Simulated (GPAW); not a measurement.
Two runs on LiCl (Fm-3m).

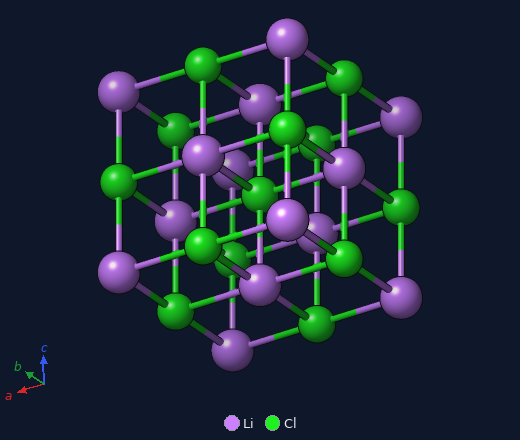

The structure (lithium purple, chlorine green). Some periodic images of atoms are drawn too.

The database entry behind the starting cell differs from later determinations by our own check (0.1 to 0.3 % short, probably kX units), so it need not match the best structure at ambient conditions.

```xyz
2
Lattice="0.0000 2.5648 2.5648 2.5648 0.0000 2.5648 2.5648 2.5648 0.0000" Properties=species:S:1:pos:R:3 pbc="T T T"
Li    0.0000    0.0000    0.0000
Cl    2.5648    2.5648    2.5648
```

The cell and positions come from the Crystallography Open Database and are kept as given unless a step says otherwise.

The first (GPAW, G0W0 on LDA, PAW, 6×6×6 mesh, 107 bands, screening to 125 eV, Godby-Needs plasmon pole) moved the gap on the mesh from 5.99 eV to 8.66 eV.

What gap does the second give (GPAW, G0W0 with rALDA vertex on LDA, PAW, 6×6×6 mesh, 49 bands, screening to 75 eV, Godby-Needs plasmon pole)?

8.66 eV, that is −0.01 eV from the first. 

These stock PAW sets were not made for GW.

In the G0W0 with rALDA vertex run levels were corrected at 1 k point alone, so a gap called «on the mesh» is the least over those, and an edge elsewhere would be missed.

Measured cost of this study's runs, whether or not they are used above (GPAW, LDA, LiCl, 2 atoms, k-mesh 6×6×6, cutoff 600 eV), all on 4 MPI ranks of Arm Neoverse V1, shared host:

| run | bands | screening cutoff | frequencies | wall time |
| --- | --- | --- | --- | --- |
| states at fixed density | 117 | – | – | 12 s |
| GW | 107 | 125 eV | plasmon pole | 2.4 min |
| GW | 49 | 75 eV | plasmon pole | 46 s |

Each time is that of one step. Some steps read the files of earlier runs, which need not all be listed here.

[Paths, hosts, dates, memory and timing lines, banners, echoed tables and standing remarks are left out of the program output.]

[Logs are printed without paths, hosts, clocks, repeated set-up lines and the standing remarks that a program may print on its own settings, such as how far it seeks lower states.]

[Runs of the session that timed out or met a known fault of the program may be left out.]

[Hosts, paths, dates, database ids (printed as entryN), source tags and the programs' standing remarks are cut or masked in the printed files.]
